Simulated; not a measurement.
## Single-point calculation of LaMg2Pd

- system: LaMg2Pd (Cmcm, 8 atoms in the cell)
- method: DFT r2SCAN, scalar-relativistic, plane waves, PAW, no spin polarisation

The structure derives from a Materials Project entry. Figures and captions count atoms from 1; the log counts them from 0 in places.

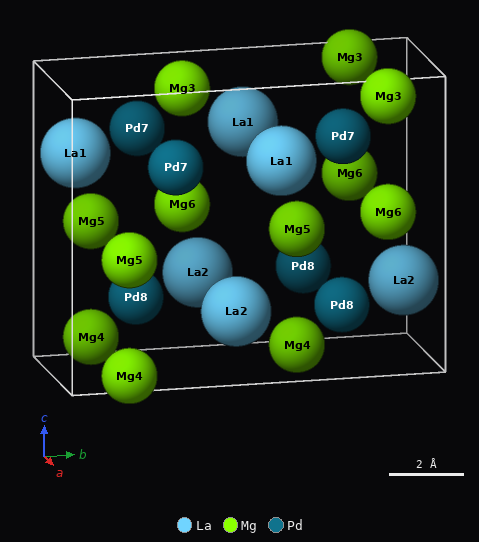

*The structure as given in the input (spheres-only view of the cell 2 times as large as that of the calculation, set on its symmetry axes, seen slightly off an axis; atoms are numbered from 1 in the order of the input). An atom can appear more than once, as a periodic image.*

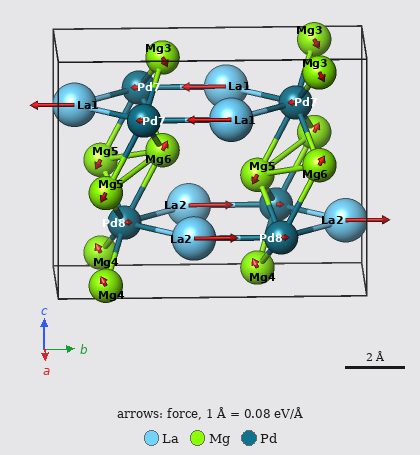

*Forces on the atoms as red arrows (ball-and-stick view of the cell 2 times as large as that of the calculation, set on its symmetry axes, seen at an oblique angle; atoms are numbered from 1 in the order of the input).*

The largest act on La1, La2 (0.12 eV/Å). The geometry is not a stationary point of this energy.

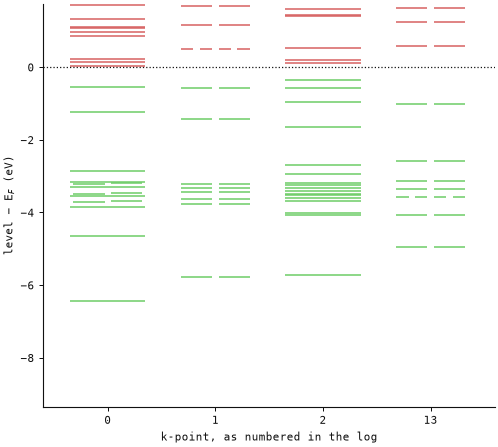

*Kohn–Sham levels near the Fermi level (dotted) at the few k-points that the log prints; levels within 0.02 eV of each other stand side by side.*

The system is metallic on the full mesh.

The input that produced these results follows, with the program's output.

The input:
```yaml
crystal:
  lattice:
    - [2.17873096, -5.2635277, 0.0]
    - [2.17873096, 5.2635277, 0.0]
    - [0.0, 0.0, 8.35497273]
  atoms:
    - { symbol: La, position: [0.43943853, 0.56056147, 0.75] }
    - { symbol: La, position: [0.56056147, 0.43943853, 0.25] }
    - { symbol: Mg, position: [0.15374736, 0.84625264, 0.94591863] }
    - { symbol: Mg, position: [0.84625264, 0.15374736, 0.05408137] }
    - { symbol: Mg, position: [0.84625264, 0.15374736, 0.44591863] }
    - { symbol: Mg, position: [0.15374736, 0.84625264, 0.55408137] }
    - { symbol: Pd, position: [0.72248712, 0.27751288, 0.75] }
    - { symbol: Pd, position: [0.27751288, 0.72248712, 0.25] }
basis:
  ecutwfc: 500
kpoints:
  mp_grid: { grid: [4, 4, 2] }
hamiltonian:
  xc: r2scan
scf:
  occupations: { method: gaussian, width: 0.1 }
output:
  forces: true
  stress: true
  eigenvalues: true
```

Launched with:
```bash
dft run input.yaml --threads 8 --pin off --max-ram 14336MiB --backend cpu --events-out ev --progress --plain --runs-dir out
```

The program's output:
```
Engine: dft, aarch64-unknown-linux-gnu
Pseudopotentials: kind: paw
Pseudopotential: La, paw, valence charge 11, recommended cutoff 500 eV (meta_gga), La.paw
Pseudopotential: Mg, paw, valence charge 10, recommended cutoff 500 eV (meta_gga), Mg.paw
Pseudopotential: Pd, paw, valence charge 18, recommended cutoff 500 eV (meta_gga), Pd.paw
Functional definition: r2SCAN
  parameter k0 = 0.174
  parameter k1 = 0.065
  parameter a1 = 4.9479
  exchange = r2scan_x(k0 = k0, k1 = k1, a1 = a1)
  correlation = r2scan_c
Crystal: 8 atoms, lattice volume = 191.626 Å³
Basis set: ecut = 500 eV, 4859 PW (Γ), exchange–correlation on 180×180×256 points (64 copies of the dense FFT grid, shifted against one another)
Bands: 59, of which v1, the nominal top of the filled ones, is band 49 counted from 1 (48 counted from 0)
Symmetry: 8 space group operations
Space group: Cmcm (ITA 63), of the structure as read, at distance tolerance 5.8e-5 Å
k-points: 14 of 32
Non-local potential: La, projectors of the file, l = 0: 3, l = 1: 2, l = 2: 2, l = 3: 3
Non-local potential: Mg, projectors of the file, l = 0: 3, l = 1: 2, l = 2: 1
Non-local potential: Pd, projectors of the file, l = 0: 2, l = 1: 2, l = 2: 2, l = 3: 1
PAW form: soft (Blöchl's): semilocal exchange-correlation on the pseudo side does not see the compensation charge
PAW frozen core: La, regenerated for the run's functional (the file was generated under x = pbe(κ = 0.804, μ = 0.2195149727645171), c = pbe(β = 0.06672455060314922))
PAW frozen core: Mg, regenerated for the run's functional (the file was generated under x = pbe(κ = 0.804, μ = 0.2195149727645171), c = pbe(β = 0.06672455060314922))
PAW frozen core: Pd, regenerated for the run's functional (the file was generated under x = pbe(κ = 0.804, μ = 0.2195149727645171), c = pbe(β = 0.06672455060314922))
PAW one-centre angular grid: La, 974 points (default); XC on 160 Gauss nodes
PAW one-centre angular grid: Mg, 302 points (default); XC on 224 Gauss nodes
PAW one-centre angular grid: Pd, 590 points (default); XC on 160 Gauss nodes
Initial density: superposition of atomic densities (neutral atoms: chi_scale 0, normalization atom), corrected by the library's trained network
Initial wavefunctions: pseudopotential atomic-orbital guess
Functional: x = r2scan, c = r2scan; τ floored in thin density (d = 2e-4 eV/Å³)
SCF iter   1: F=—  HF=-34210.748039 eV  |F-HF|=—  |Δ(HF+E_count)|=         —  Δρ=1.14e-2  dr2=3.57e-1  dr2_τ=4.24e-2  ethr=1.77e-3  ⟨swp⟩=8.2  Hψ=3429  notcnv=0
preconditioner: auto → Resta (q_TF=auto, 2.440 Å⁻¹)  ε∞=5.8  [insulator: Δε(μ)=0.180 eV  Ē_g=8.345 eV  σ=0.100 eV  W_gap=0.77  n_scr=50 (ndim 8)  ℏωp=18.2 eV  f_vac=0.000  D(μ)=3.29/eV (n_scr^D=22)  ε∞_Penn≈5.8]
SCF iter   2: F=—  HF=-34210.863967 eV  |F-HF|=—  |Δ(HF+E_count)|=   1.16e-1  Δρ=6.28e-3  dr2=5.63e-2  dr2_τ=9.59e-3  ethr=3.65e-4  ⟨swp⟩=3.6  Hψ=1480  notcnv=0  defer=60
SCF iter   3: F=—  HF=-34210.858381 eV  |F-HF|=—  |Δ(HF+E_count)|=   5.59e-3  Δρ=2.43e-3  dr2=1.87e-2  dr2_τ=1.36e-3  ethr=5.75e-5  ⟨swp⟩=2.9  Hψ=1473  notcnv=0  defer=46
automatic band count: iteration 3 solves 58 bands in place of 59: the levels show a gap, and the empty bands left out lie too high to hold charge; the band table lists the bands solved (type scf.n_extra_bands for more)
SCF iter   4: F=—  HF=-34210.857482 eV  |F-HF|=—  |Δ(HF+E_count)|=   8.99e-4  Δρ=7.01e-4  dr2=1.14e-3  dr2_τ=4.99e-5  ethr=1.90e-5  ⟨swp⟩=3.2  Hψ=1127  notcnv=0  defer=46
SCF iter   5: F=—  HF=-34210.857866 eV  |F-HF|=—  |Δ(HF+E_count)|=   3.84e-4  Δρ=2.81e-4  dr2=2.35e-4  dr2_τ=6.51e-6  ethr=1.16e-6  ⟨swp⟩=2.1  Hψ=1162  notcnv=0  defer=46
SCF iter   6: F=—  HF=-34210.857931 eV  |F-HF|=—  |Δ(HF+E_count)|=   6.46e-5  Δρ=7.84e-5  dr2=1.53e-5  dr2_τ=2.49e-7  ethr=2.40e-7  ⟨swp⟩=2.0  Hψ=1092  notcnv=0  defer=46
SCF iter   7: F=—  HF=-34210.857946 eV  |F-HF|=—  |Δ(HF+E_count)|=   1.50e-5  Δρ=1.27e-5  dr2=2.75e-7  dr2_τ=1.19e-8  ethr=1.56e-8  ⟨swp⟩=2.0  Hψ=1138  notcnv=0  defer=33
automatic band count: iteration 7 solves 57 bands in place of 58: the levels show a gap, and the empty bands left out lie too high to hold charge; the band table lists the bands solved (type scf.n_extra_bands for more)
SCF iter   8: F=-34210.857946 eV  HF=-34210.857946 eV  |F-HF|=2.22e-8  |Δ(HF+E_count)|=   2.30e-7  Δρ=3.51e-6  dr2=2.41e-8  dr2_τ=4.17e-10  ethr=1.02e-10  ⟨swp⟩=17.1  Hψ=4330  notcnv=0
SCF 1 converged in 8 iterations: F = -34210.857946 eV  dr2 = 2.41e-8
  greatest PAW one-centre occupation: 1.003 electrons in one spin orbital (limit 2), on the Pd atom at site 7 (counted from 0), in its partial waves of l = 0
SCF converged after 8 iterations
Free energy (F): -34210.857946 eV
Harris-Foulkes:  -34210.857946 eV  (|F-HF|=2.22e-8)
Internal energy: -34210.840516 eV  (E = F + TS)
E sigma→0 (E₀):  -34210.849231 eV
Entropy (-TS):   -0.017430 eV (-2.179 meV/atom)
Fermi energy:    10.139018 eV
--- Per-component energies (eV) ---
  E_band       = -2100.271892
  E_kinetic    = 1715.394180
  E_local      = -13051.127367  (includes V_loc(G=0)·N_el)
  E_nonlocal   = 1002.487599
  E_hartree    = 5053.907035
  E_xc         = -691.998694
  E_vxc        = -944.340446  (∫ρ·V_xc dr)
  E_paw        = -19603.172749  (= ΣΔE_a)
  E_vpaw       = -993.365065  (= ΣTr[D̂ρ^β])
  E_aug_tail   = 0.000211  (compensation charges beyond the density's cutoff)
  E_vtau       = 62.866090  (kinetic-family band-sum trace: ∫τ·v_τ [+ j·A + Jᵃ·Aᵃ] dr)
  E_ewald      = -8635.458749
  E_core_change = -0.871981  (= ΣΔE_core)
  E_smearing   = -0.017430  (= −TS)
  E_closure    = 0.000000  (closes the sum)
  Σ components = -34210.857946   (vs F -34210.857946, Δ=0.00e0)
--- Forces (eV/Å), atoms counted from 1 ---
  atom   1  La     0.00000000    -0.12297725    -0.00000000
  atom   2  La    -0.00000000     0.12297725     0.00000000
  atom   3  Mg    -0.00000000     0.01453558    -0.02801016
  atom   4  Mg     0.00000000    -0.01453558     0.02801016
  atom   5  Mg     0.00000000    -0.01453558    -0.02801016
  atom   6  Mg    -0.00000000     0.01453558     0.02801016
  atom   7  Pd    -0.00000000    -0.02320382     0.00000000
  atom   8  Pd     0.00000000     0.02320382    -0.00000000
  max |Σ_I F_I| component: 6.94e-18 eV/Å
--- Stress (GPa, compression-positive) ---
       -0.362954       0.000000       0.000000
        0.000000      -0.406453      -0.000000
        0.000000      -0.000000      -0.766622
  P = ⅓ Tr σ = -0.5120 GPa (-5.120 kbar)
--- Band table (eV; the first three rows and the last of 14) ---
  k-point 0: bands = ["-76.9755", "-76.9755", "-68.3208", "-68.3204", "-68.3191", "-68.3187", "-41.9055", "-41.9054", "-41.8655", "-41.8654", "-41.8370", "-41.8369", "-33.4363", "-33.4354", "-33.4302", "-33.4300", "-33.4266", "-33.4245", "-33.4200", "-33.4196", "-33.4116", "-33.4082", "-33.4049", "-33.4021", "-24.0279", "-24.0162", "-7.4823", "-7.3640", "-7.3627", "-7.2799", "-7.2044", "-7.1837", "3.6934", "5.4810", "6.2771", "6.4322", "6.4492", "6.5989", "6.6505", "6.6654", "6.8352", "6.9229", "6.9401", "6.9725", "7.2682", "8.9160", "9.6024", "10.1739", "10.2893", "10.3606", "11.0014", "11.0962", "11.2098", "11.2365", "11.4689", "11.8454", "11.9345"]
  k-point 1: bands = ["-76.9755", "-76.9755", "-68.3206", "-68.3206", "-68.3189", "-68.3189", "-41.9055", "-41.9055", "-41.8654", "-41.8654", "-41.8369", "-41.8369", "-33.4359", "-33.4359", "-33.4301", "-33.4301", "-33.4256", "-33.4256", "-33.4198", "-33.4198", "-33.4101", "-33.4101", "-33.4033", "-33.4033", "-24.0221", "-24.0221", "-7.4044", "-7.4044", "-7.3414", "-7.3414", "-7.1941", "-7.1941", "4.3516", "4.3516", "6.3823", "6.3823", "6.4960", "6.4960", "6.6970", "6.6970", "6.7983", "6.7983", "6.9343", "6.9343", "8.7061", "8.7061", "9.5714", "9.5714", "10.6398", "10.6398", "10.6477", "10.6477", "11.3121", "11.3121", "11.8162", "11.8162", "11.9360"]
  k-point 2: bands = ["-76.9755", "-76.9755", "-68.3205", "-68.3202", "-68.3193", "-68.3190", "-41.9055", "-41.9054", "-41.8658", "-41.8658", "-41.8370", "-41.8369", "-33.4361", "-33.4351", "-33.4315", "-33.4309", "-33.4254", "-33.4235", "-33.4213", "-33.4204", "-33.4106", "-33.4083", "-33.4043", "-33.4023", "-24.0212", "-24.0099", "-7.4633", "-7.3679", "-7.3630", "-7.3158", "-7.2891", "-7.2701", "4.4077", "6.0551", "6.1156", "6.4445", "6.5292", "6.6093", "6.6361", "6.7232", "6.8003", "6.9016", "6.9510", "7.1855", "7.4437", "8.4819", "9.1830", "9.5781", "9.7958", "10.2533", "10.3350", "10.6529", "11.5411", "11.5804", "11.7389", "11.9280", "12.0952"]
  k-point 13: bands = ["-76.9755", "-76.9755", "-68.3204", "-68.3204", "-68.3191", "-68.3191", "-41.9056", "-41.9056", "-41.8654", "-41.8654", "-41.8369", "-41.8369", "-33.4313", "-33.4313", "-33.4305", "-33.4305", "-33.4301", "-33.4301", "-33.4193", "-33.4193", "-33.4104", "-33.4104", "-33.4031", "-33.4031", "-24.0190", "-24.0190", "-7.4439", "-7.4439", "-7.3578", "-7.3578", "-7.1876", "-7.1876", "5.1857", "5.1857", "6.0595", "6.0595", "6.5596", "6.5596", "6.5719", "6.5719", "6.7732", "6.7732", "7.0167", "7.0167", "7.5460", "7.5460", "9.1255", "9.1255", "10.7339", "10.7339", "11.3842", "11.3842", "11.7779", "11.7779", "12.0019", "12.0019", "12.0222"]
```

Summary:

| quantity | value |
| --- | --- |
| outcome | converged |
| space group (tolerance 0.01 Å) | Cmcm (63) |
| electrons treated | 98 |
| free energy | −34210.8579 eV |
| Fermi energy | 10.139 eV |
| gap on the k-point mesh | none (metallic) |
| pressure | −0.51 GPa |
| largest force (length of the vector) | 0.123 eV/Å |
| hardware | 8 threads of Arm Neoverse V2, 24 GiB of memory available, shared host |
| wall time | 3.5 s (CPU time 25 s) |
| peak memory | 1.4 GiB |
